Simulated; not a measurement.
# Tc of V (Im-3m) from its phonons

What Tc do the phonons of V (Im-3m) give, and how does it depend on μ*? The cell shown first is a relaxed one, from steps not shown here.

Method: DFT PBE, scalar-relativistic, plane waves, PseudoDojo norm-conserving pseudopotentials, in the first sound run; inputs show where later runs differ.

**1. The cell after earlier relaxation steps**

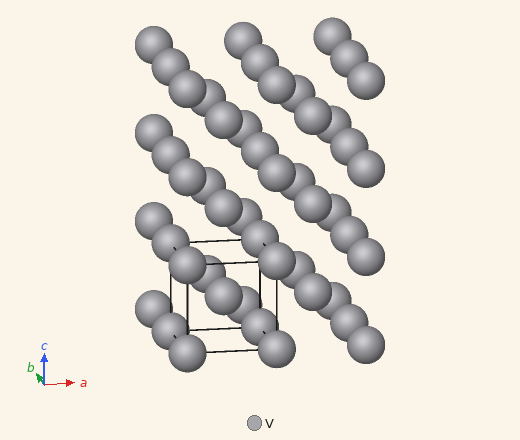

The cell as given, slightly off an axis (vanadium grey). 2×2×3 cells are drawn. This picture shows the conventional cell, with its axes. Some periodic images of atoms are drawn too.

**2. Coupling and resistivity: PseudoDojo files**

The run that gives the couplings also evaluates McMillan's and Allen and Dynes's formulas and, where asked, the Eliashberg equations, over a range of μ*.

input.yaml reads:

```yaml
crystal:
  lattice:
    - [-1.4978721326, 1.4978721326, 1.4978721326]
    - [1.4978721326, -1.4978721326, 1.4978721326]
    - [1.4978721326, 1.4978721326, -1.4978721326]
  atoms:
    - { symbol: V, position: [0.0, 0.0, 0.0] }
kpoints:
  mp_grid: { grid: [12, 12, 12] }
hamiltonian:
  xc: pbe
  pseudopotentials: { kind: nc, accuracy: standard }
scf:
  occupations: { method: methfessel_paxton, width: 0.2 }
output:
  eigenvalues: true
phonons:
  method: dfpt
  qmesh: [3, 3, 3]
  temperatures: { t_max: 1000, t_step: 50 }
  qpath:
    path:
      - [[0.0, 0.0, 0.0], [0.5, -0.5, 0.5], [0.0, 0.0, 0.5], [0.0, 0.0, 0.0], [0.25, 0.25, 0.25], [0.5, -0.5, 0.5]]
      - [[0.25, 0.25, 0.25], [0.0, 0.0, 0.5]]
    npoints: 10
  electrical_resistivity:
    mesh: [16, 16, 16]
    temperatures: [20.0, 50.0, 80.0, 100.0, 150.0, 200.0, 273.0, 300.0, 400.0, 500.0, 600.0, 800.0]
  superconductivity: { mesh: [16, 16, 16], eliashberg_equations: false }
```

Launch:

```bash
dft run input.yaml --threads 4 --pin off --max-ram 10240MiB --backend cpu --events-out ev --progress --plain --runs-dir out
```

Numbers of over 12 decimals in the logs are rounded to 6 here.

What it wrote:

```text
Engine: dft, aarch64-unknown-linux-gnu
Pseudopotentials: kind: nc
Pseudopotential: V, nc, valence charge 13, recommended cutoff 1142.878222 eV (normal), V.nc.paw (PseudoDojo's, or run here from an input of PseudoDojo's; its table is named by hamiltonian.pseudopotentials.accuracy)
Functional definition: PBE
  parameter kappa = 0.804
  parameter beta = 0.066725
  exchange = pbe_x(kappa = kappa, mu = beta*pi^2/3)
  correlation = pbe_c(beta = beta)
Crystal: 1 atoms, lattice volume = 13.443 Å³
Basis set: ecut = 1142.878222 eV, 1205 PW (Γ), exchange–correlation on 60×60×60 points (8 copies of the dense FFT grid, shifted against one another)
Bands: 11, of which v1, the nominal top of the filled ones, is band 7 counted from 1 (6 counted from 0)
Symmetry: 48 space group operations
k-points: 72 of 1728
Non-local potential: V, projectors of the file, l = 0: 2, l = 1: 2, l = 2: 2
Initial density: superposition of atomic densities (chi_scale 0.1, normalization cell)
Initial wavefunctions: pseudopotential atomic-orbital guess
Functional: x = pbe(κ = 0.804, μ = 0.219515), c = pbe(β = 0.066725)
SCF iter   1: F=—  HF=-2008.701246 eV  |F-HF|=—  |Δ(HF+E_count)|=         —  Δρ=9.14e-2  dr2=9.23e-1  ethr=3.10e-3  ⟨swp⟩=6.4  Hψ=5322  notcnv=0
preconditioner: auto → none  [metal: Δε(μ)=0.031 eV  Ē_g=7.087 eV  σ=0.200 eV  W_gap=0.13  n_scr=0 (ndim 8)  ℏωp=22.6 eV  f_vac=0.000  D(μ)=2.19/eV (n_scr^D=42)]
SCF iter   2: F=—  HF=-2008.465311 eV  |F-HF|=—  |Δ(HF+E_count)|=   2.36e-1  S|Δr|=    0.00e0  Δρ=4.14e-2  dr2=1.15e-1  ethr=3.10e-3  ⟨swp⟩=3.3  Hψ=2327  notcnv=0  defer=10
SCF iter   3: F=—  HF=-2008.431468 eV  |F-HF|=—  |Δ(HF+E_count)|=   3.38e-2  S|Δr|=    0.00e0  Δρ=1.34e-2  dr2=3.79e-3  ethr=8.85e-4  ⟨swp⟩=2.5  Hψ=1558  notcnv=0  defer=10
SCF iter   4: F=—  HF=-2008.431758 eV  |F-HF|=—  |Δ(HF+E_count)|=   2.90e-4  S|Δr|=    0.00e0  Δρ=1.28e-3  dr2=5.84e-5  ethr=2.91e-5  ⟨swp⟩=1.1  Hψ=842  notcnv=0  defer=10
SCF iter   5: F=—  HF=-2008.431744 eV  |F-HF|=—  |Δ(HF+E_count)|=   1.33e-5  S|Δr|=    0.00e0  Δρ=7.44e-5  dr2=1.45e-7  ethr=4.50e-7  ⟨swp⟩=2.3  Hψ=1014  notcnv=0  defer=10
SCF iter   6: F=—  HF=-2008.431744 eV  |F-HF|=—  |Δ(HF+E_count)|=   3.87e-7  S|Δr|=    0.00e0  Δρ=2.02e-5  dr2=7.80e-9  ethr=1.12e-9  ⟨swp⟩=2.1  Hψ=1237  notcnv=0  defer=10
SCF iter   7: F=—  HF=-2008.431744 eV  |F-HF|=—  |Δ(HF+E_count)|=   3.54e-9  S|Δr|=    0.00e0  Δρ=1.17e-6  dr2=2.54e-11  ethr=6.00e-11  ⟨swp⟩=2.0  Hψ=1248  notcnv=0  defer=10
SCF iter   8: F=-2008.431744 eV  HF=-2008.431744 eV  |F-HF|=5.23e-12  |Δ(HF+E_count)|=  9.09e-12  S|Δr|=    0.00e0  Δρ=5.55e-7  dr2=8.06e-12  ethr=1.00e-12  ⟨swp⟩=8.3  Hψ=4402  notcnv=0
SCF 1 converged in 8 iterations: F = -2008.431744 eV  dr2 = 8.06e-12
NSCF: frozen V_eff on 72 k-points
NSCF: frozen V_eff on 163 k-points
DFPT response loops at q = (0, 0, 0) (fractional): preconditioner auto → Kerker (q_TF=auto, 2.713 Å⁻¹) (partly filled bands, converged f_vac=0.000); β = 1.00, the filter's whole step (`scf.mixing.beta` (0.50) is not read by the response loops under this deck's `scf.mixing.preconditioner`; to damp them name `kerker` or `kerker_dos`, under which they read `scf.mixing.beta`, and type it under 1.00, their step now; both keys bind the ground state too); Broyden in place of MSR1
NSCF: frozen V_eff on 1872 k-points
DFPT response loops at q = (0, 0, 0.333333) (fractional): mixed as the last ones told, above
NSCF: frozen V_eff on 1872 k-points
DFPT response loops at q = (0, 0.333333, 0.333333) (fractional): mixed as the last ones told, above
NSCF: frozen V_eff on 1020 k-points
DFPT response loops at q = (0.333333, 0.333333, -0.333333) (fractional): mixed as the last ones told, above
SCF iter   1: F=—  HF=-2008.701246 eV  |F-HF|=—  |Δ(HF+E_count)|=         —  Δρ=9.14e-2  dr2=9.23e-1  ethr=3.10e-3  ⟨swp⟩=6.4  Hψ=5322  notcnv=0
SCF iter   2: F=—  HF=-2008.465311 eV  |F-HF|=—  |Δ(HF+E_count)|=   2.36e-1  S|Δr|=    0.00e0  Δρ=4.14e-2  dr2=1.15e-1  ethr=3.10e-3  ⟨swp⟩=3.3  Hψ=2327  notcnv=0  defer=10
SCF iter   3: F=—  HF=-2008.431468 eV  |F-HF|=—  |Δ(HF+E_count)|=   3.38e-2  S|Δr|=    0.00e0  Δρ=1.34e-2  dr2=3.79e-3  ethr=8.85e-4  ⟨swp⟩=2.5  Hψ=1558  notcnv=0  defer=10
SCF iter   4: F=—  HF=-2008.431758 eV  |F-HF|=—  |Δ(HF+E_count)|=   2.90e-4  S|Δr|=    0.00e0  Δρ=1.28e-3  dr2=5.84e-5  ethr=2.91e-5  ⟨swp⟩=1.1  Hψ=842  notcnv=0  defer=10
SCF iter   5: F=—  HF=-2008.431744 eV  |F-HF|=—  |Δ(HF+E_count)|=   1.33e-5  S|Δr|=    0.00e0  Δρ=7.44e-5  dr2=1.45e-7  ethr=4.50e-7  ⟨swp⟩=2.3  Hψ=1014  notcnv=0  defer=10
SCF iter   6: F=—  HF=-2008.431744 eV  |F-HF|=—  |Δ(HF+E_count)|=   3.87e-7  S|Δr|=    0.00e0  Δρ=2.02e-5  dr2=7.80e-9  ethr=1.12e-9  ⟨swp⟩=2.1  Hψ=1237  notcnv=0  defer=10
SCF iter   7: F=—  HF=-2008.431744 eV  |F-HF|=—  |Δ(HF+E_count)|=   3.54e-9  S|Δr|=    0.00e0  Δρ=1.17e-6  dr2=2.54e-11  ethr=6.00e-11  ⟨swp⟩=2.0  Hψ=1248  notcnv=0  defer=10
SCF iter   8: F=-2008.431744 eV  HF=-2008.431744 eV  |F-HF|=5.68e-12  |Δ(HF+E_count)|=  9.09e-12  S|Δr|=    0.00e0  Δρ=5.56e-7  dr2=8.10e-12  ethr=1.00e-12  ⟨swp⟩=3.0  Hψ=1800  notcnv=0
SCF 2 converged in 8 iterations: F = -2008.431744 eV  dr2 = 8.10e-12
NSCF: frozen V_eff on 72 k-points
NSCF: frozen V_eff on 145 k-points
[...]
SCF converged after 8 iterations
Stability not checked: this state was not tested for a lower state beside it, because cold or Methfessel-Paxton smearing, or corrected tetrahedra, fill the levels in a way that the test cannot read (fill_not_monotonic; see scf.lower_state_search)
Free energy (F): -2008.431744 eV
Harris-Foulkes:  -2008.431744 eV  (|F-HF|=5.23e-12)
Internal energy: -2008.428487 eV  (E = F + TS)
E sigma→0 (E₀):  -2008.430930 eV
Entropy (-TS):   -0.003257 eV (-3.257 meV/atom)
Fermi energy:    16.701658 eV
--- Per-component energies (eV) ---
  E_band       = -142.305778
  E_kinetic    = 827.911487
  E_local      = -1455.103467  (includes V_loc(G=0)·N_el)
  E_nonlocal   = 17.633023
  E_hartree    = 390.841396
  E_xc         = -311.577331
  E_vxc        = -314.429676  (∫ρ·V_xc dr)
  E_ewald      = -1478.133595
  E_smearing   = -0.003257  (= −TS)
  E_closure    = 0.000000  (closes the sum)
  Σ components = -2008.431744   (vs F -2008.431744, Δ=0.00e0)
--- Band table (eV; the first three rows and the last of 72) ---
  k-point 0: bands = [... 3 lower, -20.3033, 10.0933, 17.1290, 17.1290, 17.1290, 19.1490, 19.1490, 37.2844]
  k-point 1: bands = [... 3 lower, -20.3038, 10.3726, 17.0102, 17.0998, 17.3294, 19.0181, 19.1573, 36.7476]
  k-point 2: bands = [... 3 lower, -20.3050, 11.1557, 16.6984, 16.9431, 17.9023, 18.8161, 19.1906, 35.1925]
[...]
300.00      2.3742e1              no      2.3742e1      2.3742e1      2.3742e1        2.4181e1          2.4284e1
    400.00      3.2352e1              no      3.2352e1      3.2352e1      3.2352e1        3.3033e1          3.3099e1
    500.00      4.0811e1              no      4.0811e1      4.0811e1      4.0811e1        4.1811e1          4.1752e1
    600.00      4.9194e1              no      4.9194e1      4.9194e1      4.9194e1        5.0581e1          5.0324e1
    800.00      6.5792e1             yes      6.5792e1      6.5792e1      6.5792e1        6.8184e1          6.7271e1
  mean free path at 20 K (of a tensor a third of its trace): 7871 nm by what each carries, 2586 by the Fermi surface alone
  Hall coefficient in a weak field at 20 K (a third of the trace): (none: it, or that of a finer mesh, parts from a neighbouring mesh's by over half of the finer one's) (as a tensor it moves by 177.8 % between the two finest meshes); by each state's relaxation time: -1.306e-10 m³/C; by a constant relaxation time: 7.254e-11 m³/C
  mean free path at 50 K (of a tensor a third of its trace): 73.9 nm by what each carries, 47.7 by the Fermi surface alone
  Hall coefficient in a weak field at 50 K (a third of the trace): 4.864e-11 m³/C (as a tensor it moves by 0.6 % between the two finest meshes); by each state's relaxation time: 4.969e-11 m³/C; by a constant relaxation time: 7.254e-11 m³/C
  mean free path at 80 K (of a tensor a third of its trace): 15.0 nm by what each carries, 11.6 by the Fermi surface alone
  Hall coefficient in a weak field at 80 K (a third of the trace): 6.421e-11 m³/C (as a tensor it moves by 2.0 % between the two finest meshes); by each state's relaxation time: 6.643e-11 m³/C; by a constant relaxation time: 7.251e-11 m³/C
  mean free path at 100 K (of a tensor a third of its trace): 8.61 nm by what each carries, 6.99 by the Fermi surface alone
  Hall coefficient in a weak field at 100 K (a third of the trace): 6.776e-11 m³/C (as a tensor it moves by 1.9 % between the two finest meshes); by each state's relaxation time: 6.897e-11 m³/C; by a constant relaxation time: 7.249e-11 m³/C
  mean free path at 150 K (of a tensor a third of its trace): 4.04 nm by what each carries, 3.46 by the Fermi surface alone
  Hall coefficient in a weak field at 150 K (a third of the trace): 7.100e-11 m³/C (as a tensor it moves by 1.8 % between the two finest meshes); by each state's relaxation time: 7.076e-11 m³/C; by a constant relaxation time: 7.247e-11 m³/C
  mean free path at 200 K (of a tensor a third of its trace): 2.70 nm by what each carries, 2.33 by the Fermi surface alone
  Hall coefficient in a weak field at 200 K (a third of the trace): 7.228e-11 m³/C (as a tensor it moves by 1.7 % between the two finest meshes); by each state's relaxation time: 7.157e-11 m³/C; by a constant relaxation time: 7.248e-11 m³/C
  mean free path at 273 K (of a tensor a third of its trace): 1.86 nm by what each carries, 1.61 by the Fermi surface alone
  Hall coefficient in a weak field at 273 K (a third of the trace): 7.355e-11 m³/C (as a tensor it moves by 1.6 % between the two finest meshes); by each state's relaxation time: 7.260e-11 m³/C; by a constant relaxation time: 7.251e-11 m³/C
  mean free path at 300 K (of a tensor a third of its trace): 1.68 nm by what each carries, 1.45 by the Fermi surface alone
  Hall coefficient in a weak field at 300 K (a third of the trace): 7.396e-11 m³/C (as a tensor it moves by 1.6 % between the two finest meshes); by each state's relaxation time: 7.297e-11 m³/C; by a constant relaxation time: 7.252e-11 m³/C
  mean free path at 400 K (of a tensor a third of its trace): 1.24 nm by what each carries, 1.06 by the Fermi surface alone
  Hall coefficient in a weak field at 400 K (a third of the trace): 7.541e-11 m³/C (as a tensor it moves by 1.8 % between the two finest meshes); by each state's relaxation time: 7.433e-11 m³/C; by a constant relaxation time: 7.262e-11 m³/C
  mean free path at 500 K (of a tensor a third of its trace): 0.999 nm by what each carries, 0.844 by the Fermi surface alone
  Hall coefficient in a weak field at 500 K (a third of the trace): 7.685e-11 m³/C (as a tensor it moves by 2.1 % between the two finest meshes); by each state's relaxation time: 7.572e-11 m³/C; by a constant relaxation time: 7.277e-11 m³/C
  mean free path at 600 K (of a tensor a third of its trace): 0.840 nm by what each carries, 0.700 by the Fermi surface alone
  Hall coefficient in a weak field at 600 K (a third of the trace): 7.841e-11 m³/C (as a tensor it moves by 2.4 % between the two finest meshes); by each state's relaxation time: 7.724e-11 m³/C; by a constant relaxation time: 7.299e-11 m³/C
  mean free path at 800 K (of a tensor a third of its trace): 0.650 nm by what each carries, 0.524 by the Fermi surface alone
  Hall coefficient in a weak field at 800 K (a third of the trace): 8.235e-11 m³/C (as a tensor it moves by 2.8 % between the two finest meshes); by each state's relaxation time: 8.114e-11 m³/C; by a constant relaxation time: 7.364e-11 m³/C
  the resistivity times a path that all electrons share, by the Fermi surface of the deck's mesh alone (a third of the trace): 3.445e-16 Ω·m²
  not converged in the mesh (λ; λ_tr; the resistivity at 20 K by 19.79 %; the resistivity at 50 K by 13.11 %; the resistivity at 80 K by 8.92 %; the resistivity at 100 K by 8.11 %; the resistivity at 150 K by 7.43 %; the resistivity at 200 K by 7.13 %; the resistivity at 273 K by 6.68 %; the resistivity at 300 K by 6.48 %; the resistivity at 400 K by 5.60 %; the resistivity at 500 K by 4.61 %; the resistivity at 600  [...]
  vibrations of 27 cells: unjudged by the run; compare a larger repeat
  the changes of the potential over all sites missed a rigid shift's by 0.00 % (the site terms' by 0.00 %)
  at the force constants' own smearing the fine mesh and the k-points of their solves give squared frequencies that differ by 29.4 % of the larger at the most, at (0, 0.3333, 0.3333)
--- Superconductivity: potentials and phonons of a 3×3×3 supercell ---
  pairing by harmonic phonons, in the closed forms alone; spin fluctuations are left out, and so is spin–orbit coupling
           mesh         λ    ħω_log (meV)  μ* declared at (meV)
       16×16×16    1.4449          18.898               21.184
          8×8×8    1.4938          18.975               21.183
          4×4×4    1.0595          21.801               22.720
  λ by the species' shares of the modes' patterns: V 1.4449
  transition temperature on the deck's mesh (K), isotropic and anisotropic, restricted to the Fermi surface (FSR) and over the full bandwidth (FBW), and the last with the density of states resolved in a narrower window:
        μ*   McMillan   Allen–Dynes      iso. FSR      iso. FBW    aniso. FSR    aniso. FBW  narrow window
      0.08     25.583        28.551             -             -             -             -              -
      0.10     24.108        26.662             -             -             -             -              -
      0.12     22.634        24.835             -             -             -             -              -
      0.13     21.898        23.942             -             -             -             -              -
      0.14     21.164        23.062             -             -             -             -              -
      0.16     19.702        21.338             -             -             -             -              -
      0.20     16.814        18.024             -             -             -             -              -
  not judged without the Eliashberg equations: between neighbouring meshes, the two finest first, λ moves by 3.39 % and 29.07 %
  vibrations of 27 cells: unjudged by the run; compare a larger repeat
  the changes of the potential over all sites missed a rigid shift's by 0.00 % (the site terms' by 0.00 %)
  at the force constants' own smearing the fine mesh and the k-points of their solves give squared frequencies that differ by 29.4 % of the larger at the most, at (0, 0.3333, 0.3333)
```

The job ended after 1.9 min (4 threads of Arm Neoverse V2, shared host; peak memory 1.5 GiB).

In the SCF lines HF is the Harris–Foulkes energy and dr2 the Hartree energy of the density residual, in eV; the loop may stop once dr2 is under the threshold and the program's other checks hold. Hψ counts applications of the Hamiltonian.

This run has no spin polarisation, although V can carry a moment.

Numbers from this step:

* volume per atom: 13.44 Å³
* metallic on mesh: yes
* gap on the k-mesh: 0 eV
* zero point energy: 0.03036 eV/cell
* share of imaginary modes in the plain interpolation between solved wavevectors: 0
* highest frequency, solved or plainly interpolated: 223.3 cm⁻¹
* Debye temperature (second moment): 309 K
* resistivity at 300 K: 23.74 μΩ cm
* coupling constant λ: 1.445
* density of states at the Fermi level: 0.9249 states/eV a spin and cell
* log mean phonon energy ħω_log: 18.9 meV
* transport coupling constant λ_tr: 1.409, 1.409, 1.409 (xx, yy, zz)
* Drude plasma energy: 8.142, 8.142, 8.142 eV (xx, yy, zz)
* resistivity times mean free path: 3.445, 3.445, 3.445 × 10⁻¹⁶ Ω m² (xx, yy, zz)
* second-moment phonon energy ħω₂: 21.18 meV
* coupling λ by branch: 0.613, 0.474, 0.357 (branches by rank of frequency)

Transition temperatures:

```csv
μ*,McMillan Tc (K),Allen–Dynes Tc (K)
0.08,25.6,28.6
0.1,24.1,26.7
0.12,22.6,24.8
0.13,21.9,23.9
0.14,21.2,23.1
0.16,19.7,21.3
0.2,16.8,18
```

(Continued in part 2 of 2.)

[Logs are printed without paths, hosts, clocks, repeated set-up lines and the standing remarks that a program may print on its own settings, such as how far it seeks lower states.]

[Hosts, paths, dates, database ids (printed as entryN), source tags and the programs' standing remarks are cut or masked in the printed files.]
